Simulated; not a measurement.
# Formation energy and levels of the hydrogen interstitial H_i (antibonding, by N) in GaN (P6_3mc)

Charge states of H_i (antibonding, by N) in GaN (P6_3mc), set against the band edges. Model: a cell of 72 host atoms with 1 H put in.

Main program and level: unnamed code; place-levels on r2SCAN runs: charge-transition levels and formation energies with image-charge correction and potential alignment at the atomic sites; PAW set soft_1.

### 1. The starting structure

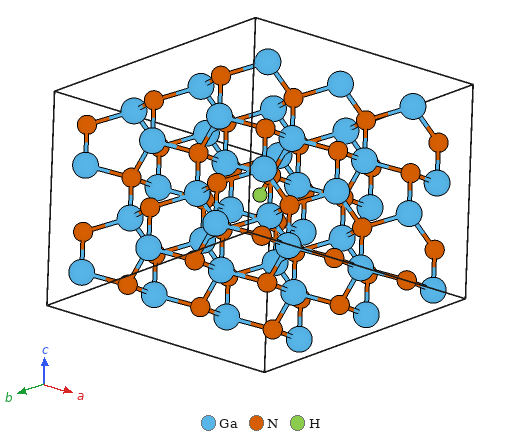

The cell as given, from a free direction (gallium blue, nitrogen orange, hydrogen green). Some periodic images of atoms are drawn too.

The cell holds 73 atoms: 36 Ga, 36 N and 1 H. Its edges and angles: a = 9.693 Å, b = 9.693 Å, c = 10.523 Å, α = 90.0°, β = 90.0°, γ = 120.0°. It derives from GaN (space group P6_3mc). Nearest the centre at fractional (0.614, 0.562, 0.405): H73 at 0.00 Å, N35 at 1.04 Å, Ga58 at 1.90 Å, Ga34 at 1.90 Å, Ga33 at 1.91 Å, N67 at 2.45 Å, N43 at 2.45 Å, N60 at 2.80 Å.

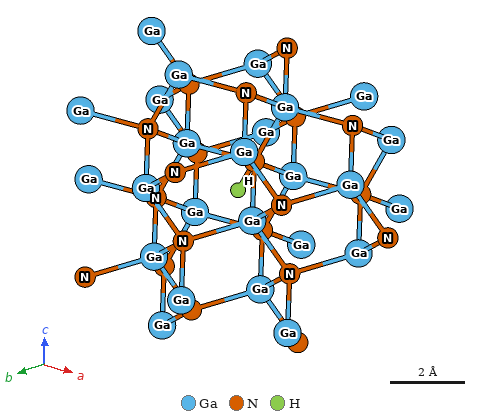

The atoms within 5 Å of the centre.

Structure file:

```xyz
73
Lattice="9.6931 0.0000 0.0000 -4.8465 8.3944 0.0000 0.0000 0.0000 10.5232" Properties=species:S:1:pos:R:3 pbc="T T T"
Ga    1.6155    0.9327    2.6261
Ga    0.0000    1.8654    5.2569
N     1.6155    0.9327    4.6086
N     0.0000    1.8654    1.9778
Ga    1.6155    0.9327    7.8877
Ga    0.0000    1.8654   10.5185
N     1.6155    0.9327    9.8702
N     0.0000    1.8654    7.2394
Ga    0.0000    3.7309    2.6261
Ga   -1.6155    4.6636    5.2569
N     0.0000    3.7309    4.6086
N    -1.6155    4.6636    1.9778
Ga    0.0000    3.7309    7.8877
Ga   -1.6155    4.6636   10.5185
N     0.0000    3.7309    9.8702
N    -1.6155    4.6636    7.2394
Ga   -1.6155    6.5290    2.6261
Ga   -3.2310    7.4617    5.2569
N    -1.6155    6.5290    4.6086
N    -3.2310    7.4617    1.9778
Ga   -1.6155    6.5290    7.8877
Ga   -3.2310    7.4617   10.5185
N    -1.6155    6.5290    9.8702
N    -3.2310    7.4617    7.2394
Ga    4.8465    0.9327    2.6261
Ga    3.2310    1.8654    5.2569
N     4.8465    0.9327    4.6086
N     3.2310    1.8654    1.9778
Ga    4.8465    0.9327    7.8877
Ga    3.2310    1.8654   10.5185
N     4.8465    0.9327    9.8702
N     3.2310    1.8654    7.2394
Ga    3.2310    3.7309    2.6261
Ga    1.6155    4.6636    5.2569
N     3.2310    3.7309    4.6086
N     1.6155    4.6636    1.9778
Ga    3.2310    3.7309    7.8877
Ga    1.6155    4.6636   10.5185
N     3.2310    3.7309    9.8702
N     1.6155    4.6636    7.2394
Ga    1.6155    6.5290    2.6261
Ga    0.0000    7.4617    5.2569
N     1.6155    6.5290    4.6086
N     0.0000    7.4617    1.9778
Ga    1.6155    6.5290    7.8877
Ga    0.0000    7.4617   10.5185
N     1.6155    6.5290    9.8702
N     0.0000    7.4617    7.2394
Ga    8.0776    0.9327    2.6261
Ga    6.4620    1.8654    5.2569
N     8.0776    0.9327    4.6086
N     6.4620    1.8654    1.9778
Ga    8.0776    0.9327    7.8877
Ga    6.4620    1.8654   10.5185
N     8.0776    0.9327    9.8702
N     6.4620    1.8654    7.2394
Ga    6.4620    3.7309    2.6261
Ga    4.8465    4.6636    5.2569
N     6.4620    3.7309    4.6086
N     4.8465    4.6636    1.9778
Ga    6.4620    3.7309    7.8877
Ga    4.8465    4.6636   10.5185
N     6.4620    3.7309    9.8702
N     4.8465    4.6636    7.2394
Ga    4.8465    6.5290    2.6261
Ga    3.2310    7.4617    5.2569
N     4.8465    6.5290    4.6086
N     3.2310    7.4617    1.9778
Ga    4.8465    6.5290    7.8877
Ga    3.2310    7.4617   10.5185
N     4.8465    6.5290    9.8702
N     3.2310    7.4617    7.2394
H     3.2310    4.7167    4.2662
```

Screening for the image-charge correction: ε∞ = (5.83, 5.83, 6.02), ε0 = (10.10, 10.10, 11.19), computed on the host (DFPT, PBEsol, on the r2SCAN cell), and a cell off the functional's own equilibrium shifts the ionic part.

The relaxed host is scaled by +1.5 % along all axes; the dielectric constants are those of the unstrained host.

The cell's shortest repeat is 9.7 Å.

### 2. The runs of each charge state

A transition level is the Fermi level at which two charge states cost the same, so each charge needs its own total energy, at its own relaxed structure.

Random displacements of about 0.05 Å break the site symmetry at the start, so that the relaxation can reach a distorted minimum if there is one. Forces are taken at one point at (¼, ¼, ¼). The cell holds 1 electron more than the neutral one, with a uniform background that keeps it neutral on the whole.

The sampling was tested on the host first: at the k-points planned (1x1x1 shifted 0.25 0.25 0.25) its energy lies -0.022 eV an atom from the dense-mesh value, a large miss, so this sampling is coarse for the host.

One of the inputs; charge, spin and start change from state to state.

Input file qm1.relax/input.yaml:

```yaml
crystal:
  lattice:
    - [3.23102163, 0.0, 0.0]
    - [-1.61551082, 2.79814681, 0.0]
    - [0.0, 0.0, 5.26158909]
  atoms:
    - { symbol: Ga, position: [0.66666667, 0.33333333, 0.49910624] }
    - { symbol: Ga, position: [0.33333333, 0.66666667, 0.99910624] }
    - { symbol: "N", position: [0.66666667, 0.33333333, 0.87589376] }
    - { symbol: "N", position: [0.33333333, 0.66666667, 0.37589376] }
  supercell: [3, 3, 2]
  defects:
    - { interstitial: { symbol: H, position: [0.614274, 0.561881, 0.405413] } }
total_charge: -1
basis:
  ecutwfc: 500
  xc_grid: 2
hamiltonian:
  xc: r2scan
  pseudopotentials: { kind: paw, paw: { folder: soft_1 } }
kpoints:
  mp_grid: { grid: [1, 1, 1], shift: [0.25, 0.25, 0.25] }
scf:
  occupations: { method: fixed }
  max_iter: 60
output:
  forces: true
  charged_corrections: { epsilon: [5.83, 5.83, 6.02], static_epsilon: [10.1, 10.1, 11.19] }
relax:
  f_tol: 0.02
  max_steps: 80
  random_displacement: { amplitude: 0.05, seed: 8395 }
checkpoint:
  write: "../qm1.relax.run"
  compress: false
  write_wavefunctions: true
  write_every: 100000
```

Started as:

```console
$ dft run input.yaml --threads 8 --pin off --max-ram 15073MiB --backend cpu --events-out ev --progress --plain --runs-dir out
```

Defect states can disperse in a cell of this size, so the energy is taken again at a 2×2×2 shifted mesh, on the relaxed structure.

The run of this state that the levels use, under r2SCAN:

Input file qm1.point/input.yaml:

```yaml
crystal:
  checkpoint: "../qm1.relax.run"
  host: checkpoint
total_charge: -1
basis:
  ecutwfc: 500
  xc_grid: 2
hamiltonian:
  xc: r2scan
  pseudopotentials: { kind: paw, paw: { folder: soft_1 } }
kpoints:
  mp_grid: { grid: [2, 2, 2], shift: [0.5, 0.5, 0.5] }
scf:
  occupations: { method: fermi_dirac, width: 0.01 }
  max_iter: 60
output:
  forces: true
  eigenvalues: true
  charged_corrections:
    epsilon: [5.83, 5.83, 6.02]
    static_epsilon: [10.1, 10.1, 11.19]
    defect_position: [0.614274, 0.561881, 0.405413]
  eigenstates: { localisation: true }
  populations: true
  band_densities: [{ bands: [v1, v1] }, { bands: [c1, c1] }]
  write_density: true
  write_potential: true
  volumetric_format: npy
  elf: true
checkpoint:
  read: "../qm1.relax.run"
  write: "../qm1.point.run"
  compress: false
  write_wavefunctions: false
  write_every: 100000
```

Relaxations under r2SCAN at one point at (¼, ¼, ¼); times on 8 threads of Arm Neoverse V1, shared host:

| charge | moment (μB) | occupations | outcome | steps | largest displacement against the far atoms (Å) | time |
| --- | --- | --- | --- | --- | --- | --- |
| −1 | 0 | fixed | converged | 14 | 0.92 | 4.1 min |
| 0 | 1 | fixed | converged | 14 | 0.68 | 10 min |
| +1 | 0 | fixed | converged | 11 | 0.17 | 3.1 min |

Single points under r2SCAN at a 2×2×2 shifted mesh; times on 8 threads of Arm Neoverse V1, shared host:

| charge | moment (μB) | occupations | outcome | time |
| --- | --- | --- | --- | --- |
| −1 | 0 | fermi-dirac | converged | 2 min |
| 0 | 1 | fermi-dirac | converged | 4.4 min |
| +1 | 0 | fermi-dirac | converged | 2 min |

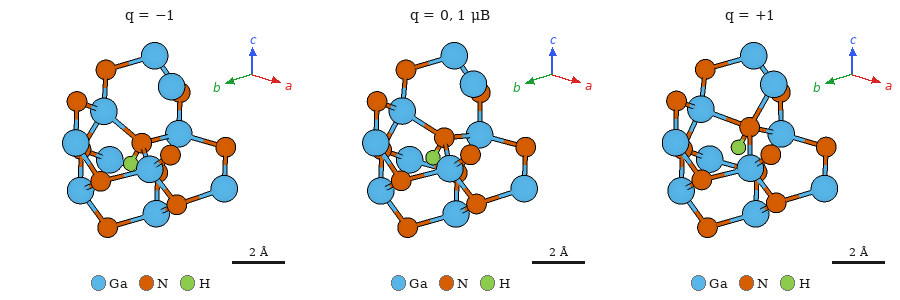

The structures near the centre after relaxation with r2SCAN, by charge. Bonds to atoms that aren't drawn are left out.

Distances (Å) from H73 to the nearest atoms after relaxation with r2SCAN:

| charge | moment (μB) | 1. | 2. | 3. | 4. | 5. | 6. |
| --- | --- | --- | --- | --- | --- | --- | --- |
| −1 | 0 | N 1.03 | N 2.14 | N 2.17 | Ga 2.21 | Ga 2.27 | Ga 2.30 |
| 0 | 1 | N 1.03 | N 2.16 | Ga 2.17 | N 2.18 | Ga 2.20 | Ga 2.21 |
| +1 | 0 | N 1.04 | Ga 2.08 | Ga 2.09 | Ga 2.11 | N 2.34 | N 2.36 |

### 3. Placing the levels, r2SCAN

A charged cell interacts with its images and the background, and its potential has another zero than the host's. place-levels removes the first by a point-charge model, screened by the static dielectric constant since the ions have relaxed around the charge, and the second by comparing potentials at atoms far from the defect.

The host is a run of the defect-free crystal in the same cutoffs, grids and k-points, so that basis and sampling errors cancel in part in the differences. The host is run in a cell of 4 atoms on a matching mesh. Its band edges are searched through the zone by a band path, so the gap is smaller than, or equal to, that on the mesh. Chemical potentials are energies per atom of H (H2 molecule), run with the same functional and cutoff.

Input file levels.point.yaml:

```yaml
host:
  run: host.point.run
states: [qm1.point.run, q0_M1.point.run, qp1.point.run]
geometry_from:
  qm1.point.run: qm1.relax.run
  q0_M1.point.run: q0_M1.relax.run
  qp1.point.run: qp1.relax.run
  host.point.run: host.relax.run
chemical_potentials:
  H:
    energy: -15.945394
    dataset: "<sha256 of the dataset>"
epsilon: [5.83, 5.83, 6.02]
static_epsilon: [10.1, 10.1, 11.19]
vertical:
  - { from: qm1.point.run, to: qm1.point_neutral.run }
  - { from: qp1.point.run, to: qp1.point_neutral.run }
```

Started as:

```console
$ dft place-levels levels.point.yaml -- --threads 8 --pin off --max-ram 15073MiB
```

Numbers of over 12 decimals in the logs are rounded to 6 here.

Log:

```text
[... repeated set-up lines and file paths are left out, and long positions are rounded to six places ...]
(+1/0) 2.833 eV above the valence edge (+2.872 eV without the band-filling correction), in the conduction band; not on the lower envelope
(0/-1) 2.816 eV above the valence edge (+3.055 eV without the band-filling correction), in the conduction band; not on the lower envelope
(+1/-1) 2.825 eV above the valence edge (+2.964 eV without the band-filling correction), in the conduction band: charges between them are lowest nowhere
formation energy of charge +1: -0.082 eV with the Fermi level at the valence edge
formation energy of charge 0: +2.751 eV with the Fermi level at the valence edge
formation energy of charge -1: +5.567 eV with the Fermi level at the valence edge
vertical -1 to 0: no energy, since no alignment is typed
  the change from vertical[0].from (qm1.point.run) to vertical[0].to (qm1.point_neutral.run): by its potential at epsilon [5.83, 5.83, 6.02] it stands at 0.503 0.308 0.501, with an rms radius of about 2.1 Å (1.0 1.4 1.0 Å across the planes of the cell's [...]
vertical +1 to 0: no energy, since no alignment is typed
  the change from vertical[1].from (qp1.point.run) to vertical[1].to (qp1.point_neutral.run): by its potential at epsilon [5.83, 5.83, 6.02] it stands at 0.494 0.217 0.476, with an rms radius of about 5.9 Å (3.1 3.6 3.5 Å across the planes of the cell's [...]
  edges by r2scan, gap 2.040 eV; the host is sampled to repeats of 19.39 Å
  the defect's cells are sampled to repeats of 19.39 Å, like sampling
  charge +1: -150373.9454 eV with its correction of +0.222 eV, at epsilon [10.1, 10.1, 11.19], aligned at sites: +0.0155 eV, mean over 34 atomic sites at or beyond 4.85 Å from the defect at [0.6143, 0.5619, 0.4054], with -0.000076 for the charge's moments and [...]
  charge 0: +0.000 eV for its dipole among its images, +0.000 omitted
  charge -1: -150350.4045 eV with its correction of +0.153 eV, at epsilon [10.1, 10.1, 11.19], aligned at sites: +0.0533 eV, mean over 34 atomic sites at or beyond 4.85 Å from the defect at [0.6143, 0.5619, 0.4054], with +0.000000 for the charge's moments and [...]
  of states[2] (qp1.point.run): it parts from the run at its places by a charge that spreads by about 3.6 Å along one vector (1.5 Å or more is wide), by its potential at epsilon [5.83, 5.83, 6.02], taken for that of held ions (one typed too small widens it), [...]
  of states[1] (q0_M1.point.run): a band-filling correction moves a carrier to the host's band edge, which changes its energy by -0.039 eV; its displacements don't fall off away from the defect: farther atoms stand 0.014 Å off the host's places. [...]
  of states[0] (qm1.point.run): a band-filling correction moves a carrier to the host's band edge, which changes its energy by -0.278 eV; its displacements don't fall off away from the defect: farther atoms stand 0.022 Å off the host's places. [...]
  of vertical[0].from (qm1.point.run): its displacements don't fall off away from the defect: farther atoms stand 0.022 Å off the host's places. [...]
  of vertical[0].to (qm1.point_neutral.run): its displacements don't fall off away from the defect: farther atoms stand 0.022 Å off the host's places. [...]
  of vertical[1].from (qp1.point.run): it parts from the run at its places by a charge that spreads by about 3.6 Å along one vector (1.5 Å or more is wide), by its potential at epsilon [5.83, 5.83, 6.02], taken for that of held ions (one typed too small [...]
  of vertical[1].to (qp1.point_neutral.run): its moments are held at its close (magnetization.spin_locking), by a field of 0.284 eV a Bohr magneton, and its energy and levels are of the state that this holds: a run that lets them go can end lower; [...]
```

It took 0.38 s on 8 threads of Arm Neoverse V1, shared host.

Levels between the charges placed, in eV above the valence top:

|  | gap (eV) | (+1/0) | (0/−1) |
| --- | --- | --- | --- |
| r2SCAN | 2.04 | 2.83 | 2.82 |

Corrections by state:

| charge | moment (μB) | image terms and alignment (eV) | band filling (eV) | ε used | over the lowest of its charge, as the program ranks them, band filling apart (eV) |
| --- | --- | --- | --- | --- | --- |
| +1 | 0.0 | 0.222 | - | principal values (10.10, 10.10, 11.19) | 0.000 |
| 0 | 1.0 | 0.000 | -0.039 | - | 0.000 |
| −1 | 0.0 | 0.153 | -0.278 | principal values (10.10, 10.10, 11.19) | 0.000 |

The charged structures listed were also run neutral, and place-levels reads from each pair, by the potential or the spins, how wide the charge is by which they differ; that can be the carrier of either run.

| charge | rms radius (Å) | spread where it is widest against the cell (Å) | wide from (Å) | reading |
| --- | --- | --- | --- | --- |
| +1 | 5.9 | 3.62 | 1.45 | wide |
| −1 | 2.1 | 1.43 | 1.45 | narrow |

The neutral runs of these pairs need not share the spin of the lowest neutral state, and very wide values only mean spread over the cell.

From the program's caveats on the states, each cut to its opening words:

- charge +1: it parts from the run at its places by a charge that spreads by about 3.6 Å along one vector (1.5 Å or more is wide), by its potential at epsilon [5.83, 5.83, [...]
- charge 0 (1 μB): a band-filling correction moves a carrier to the host's band edge, which changes its energy by -0.039 eV
- charge 0 (1 μB): its displacements don't fall off away from the defect: farther atoms stand 0.014 Å off the host's places
- charge 0 (1 μB): flagged: stability check not made
- charge −1: a band-filling correction moves a carrier to the host's band edge, which changes its energy by -0.278 eV
- charge −1: its displacements don't fall off away from the defect: farther atoms stand 0.022 Å off the host's places

The host's formation energy from the elements is -0.640 eV per atom at this strain; it sets how far the chemical potentials can move.

Limit set by the element alone; other compounds of these elements are not counted. Chemical potentials from the elements' reference states: Ga 0.00 eV, N -1.28 eV, H 0.00 eV. Formation energy by charge state (Ga-rich; gap 2.04 eV):

| charge | at valence top (eV) | at conduction bottom (eV) | correction included (eV) |
| --- | --- | --- | --- |
| +1 | -0.08 | 1.96 | 0.22 |
| 0 | 2.75 | 2.75 | -0.04 |
| −1 | 5.57 | 3.53 | -0.12 |

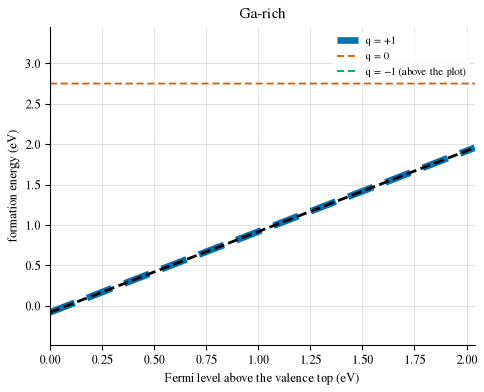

Formation energy against Fermi level; the thick line follows the lowest charge state.

Limit set by the element alone; other compounds of these elements are not counted. Chemical potentials from the elements' reference states: N 0.00 eV, Ga -1.28 eV, H 0.00 eV. Formation energies (N-rich), with the Fermi level at the valence top and at the conduction bottom (gap 2.04 eV):

| charge | at valence top (eV) | at conduction bottom (eV) | correction included (eV) |
| --- | --- | --- | --- |
| +1 | -0.08 | 1.96 | 0.22 |
| 0 | 2.75 | 2.75 | -0.04 |
| −1 | 5.57 | 3.53 | -0.12 |

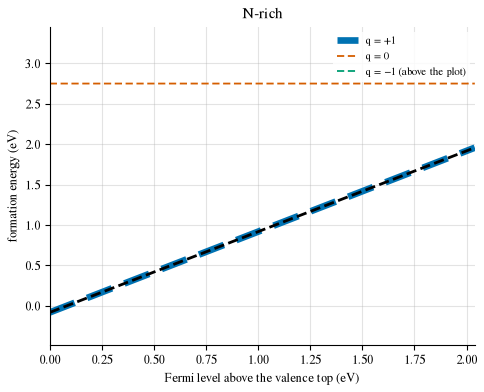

Formation energy against Fermi level; the thick line follows the lowest charge state.

### 4. Effect of the sampling

The relaxations' own energies give the levels at their sampling, for comparison.

Input file levels.relax_mesh.yaml:

```yaml
host:
  run: host.relax.run
states: [qm1.relax.run, q0_M1.relax.run, qp1.relax.run]
chemical_potentials:
  H:
    energy: -15.945394
    dataset: "<sha256 of the dataset>"
```

Started as:

```console
$ dft place-levels levels.relax_mesh.yaml -- --threads 8 --pin off --max-ram 15073MiB
```

Log:

```text
[...]
formation energy of charge +1: -0.082 eV with the Fermi level at the valence edge
formation energy of charge 0: +2.751 eV with the Fermi level at the valence edge
formation energy of charge -1: +5.565 eV with the Fermi level at the valence edge
  edges by r2scan, gap 2.049 eV; the host is sampled to repeats of 14.31 Å
[... the lines on each state left out ...]
```

Wall time 0.13 s (8 threads).

Levels between neighbouring charges, in eV above the valence top:

|  | gap (eV) | (+1/0) | (0/−1) |
| --- | --- | --- | --- |
| one point at (¼, ¼, ¼) | 2.05 | 2.83 | 2.81 |
| a 2×2×2 shifted mesh | 2.04 | 2.83 | 2.82 |

Going from one point at (¼, ¼, ¼) to a 2×2×2 shifted mesh moves formation energies against the elements by up to 0.00 eV; band-filling terms, which differ between samplings, are in these energies.

### 5. Summary of results

| Property | Result |
| --- | --- |
| gap of the host | 2.04 eV (r2SCAN) |
| level (plus 1/0) | 2.83 eV above the valence top, past the conduction bottom, not a change between lowest states (2.87 eV above the valence top without the band-filling term) |
| level (0/minus 1) | 2.82 eV above the valence top, past the conduction bottom, not a change between lowest states (3.05 eV above the valence top without the band-filling term) |
| lowest of the charges placed, just above the valence top (0.02 eV) | +1 |
| lowest of the charges placed, just below the conduction bottom (0.02 eV) | +1 |
| lowest formation energy at mid-gap of the charges run, Ga-rich | 0.94 eV |
| lowest formation energy at mid-gap of the charges run, N-rich | 0.94 eV |

What this shows: Of the charges placed (−1, 0 and +1), +1 is the lowest from 0.02 eV above the valence top to 0.02 eV below the conduction bottom, a gap of 2.04 eV. Charges above +1 were not placed, so these runs say nothing of levels that involve them. States placed: +1 at 0 μB; 0 at 1 μB; −1 at 0 μB. Other spin states or structures, where not listed, weren't placed. The program finds carriers beyond a band edge of the host and adds a band-filling term at charge −1 (-0.28 eV) and 0 (-0.04 eV); steps to such a charge show no bound level, and a defect level inside a band would be read the same way. At charge −1 the atom put in ends up to 0.9 Å from its starting place, so the name tells the start alone and the levels can join different sites. H is taken at its element; compounds, which aren't counted here, bound the chemical potentials and would shift these formation energies. Going from one point at (¼, ¼, ¼) to a 2×2×2 shifted mesh moves formation energies against the elements by up to 0.00 eV; band-filling terms, which differ between samplings, are in these energies. Keep in mind: r2SCAN makes the gap too small and tends to spread out bound carriers; where a gas molecule sets a chemical potential or the host's formation energy, its binding is uncorrected; force components of up to 0.29 eV/Å remain in a run at the final settings.

[Logs are printed without paths, hosts, clocks, repeated set-up lines and the standing remarks that a program may print on its own settings, such as how far it seeks lower states.]

[Hosts, paths, dates, database ids (printed as entryN), source tags and the programs' standing remarks are cut or masked in the printed files.]

[Where a table of states has a column of steps, it counts the stored structures, which are thinned; the runs took as many ionic steps or more.]

[A defect's name tells the site on which it was built; relaxed atoms can leave that site.]

[For some hosts the program warned that the k-mesh of the response run may be too coarse for force constants and the static dielectric constant; such warnings are not shown here.]
